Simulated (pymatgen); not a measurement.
# X-ray and neutron powder patterns of BaMg₂As₂

BaMg₂As₂ (space group P3̄m1, No. 164), a = 4.493 Å and c = 7.770 Å (computed by DFT). Both patterns were computed from this one structure by kinematic theory, for Mo Kα radiation (0.7107 Å) and neutrons of 1.494 Å (nuclear scattering alone). The axis Q = 4π sin θ/λ doesn’t depend on the wavelength, so lines of the same planes stand at the same place.

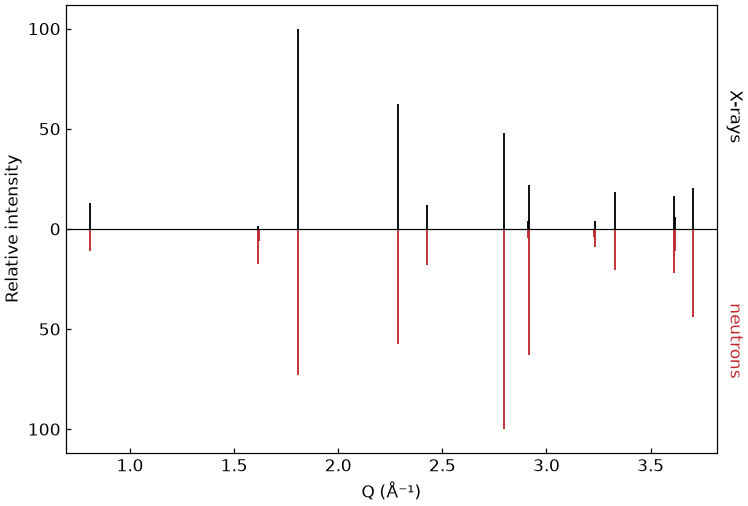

In the range that both cover, (011) (d = 3.479 Å) is the strongest line with X-rays and (110) (d = 2.247 Å) with neutrons. (110) goes from 48 % with X-rays to 100 % with neutrons. (011) goes from 100 % with X-rays to 73 % with neutrons. X-rays scatter from electrons, so Ba with 56 of them outweighs Mg with 12, and the atoms' scattering falls off towards high Q. Neutrons scatter from nuclei, without such a fall-off, and with scattering lengths that have nothing to do with the number of electrons: 5.1 fm for Ba, 6.6 fm for As and 5.4 fm for Mg. The X-ray pattern was computed with B factors of 0.6 to 1.1 Å², the neutron pattern with B factors of 0.9 to 1.6 Å². Both patterns are scaled to their strongest line in the range shown; lines under about 0.5 % are missing. Whether BaMg₂As₂ takes this structure at room conditions isn't tested here.

What the underlying runs cost (pymatgen, BaMg2As2), all on 1 thread of AMD EPYC 9R14 (Zen 4), shared host:

| run | wall time |
| --- | --- |
| X-ray powder pattern | 2 s |
| neutron powder pattern | 1.8 s |
